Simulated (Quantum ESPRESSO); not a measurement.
# The Al K edge of ScAl: what the core hole does

ScAl, cubic, space group Pm3̄m (No. 221), a = 3.370 Å. The nearest neighbours of the Al atom in question are eight Sc at 2.92 Å and six Al at 3.37 Å. Quantum ESPRESSO's XSpectra gave the spectrum, with LDA and dipole transitions into the empty bands. Each line is drawn as a Lorentzian of 0.4 eV half width that widens to 1.75 eV at 25 eV.

Both curves are for the same site and scaled to the same mean over the first 16 eV, so a change of the whole doesn't show. Each counts energy from its own Fermi level.

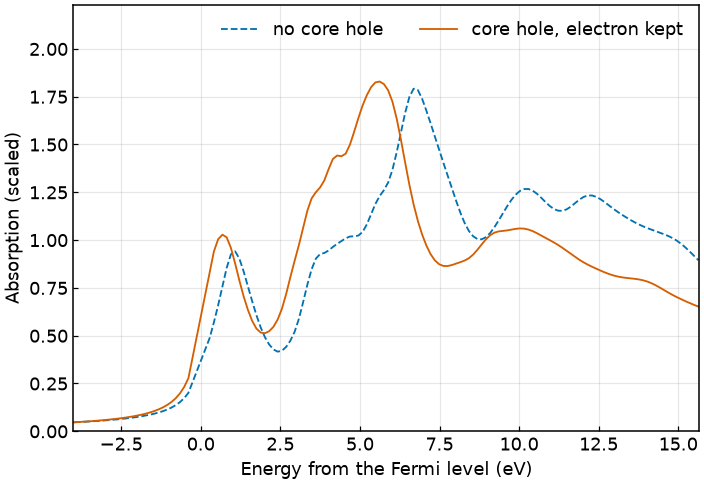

With the hole, the first 6 eV of the scaled curve hold 38 % more weight than without it. Point by point the curves differ by up to 39 % of the greatest height. A core hole attracts the excited electron and pulls the empty states of its atom down. A strong maximum moves from 6.7 to 5.6 eV. The holes repeat every 5.8 Å, close enough that they may still act on each other. Whether ScAl takes this structure at room conditions isn't tested here.

Values given without a source come from calculations.

Measured cost of the runs behind these results (LDA, ScAl, cutoff 50 Ry), all on 4 MPI ranks of Intel Xeon 6975P-C (Granite Rapids), shared host:

| program | run | atoms | k-mesh | core hole | wall time |
| --- | --- | --- | --- | --- | --- |
| Quantum ESPRESSO's pw.x | SCF | 2 | 8×8×8 | – | 4 s |
| Quantum ESPRESSO's xspectra.x | absorption spectrum | 2 | 9×9×9 | – | 18 s |
| Quantum ESPRESSO's pw.x | SCF | 8 | 5×5×5 | XCH | 27 s |
| Quantum ESPRESSO's xspectra.x | absorption spectrum | 8 | 6×6×6 | XCH | 82 s |

Each time is that of one step. Some steps read the files of earlier runs, which need not all be listed here.

[This study's Quantum ESPRESSO runs used version 7.5.]
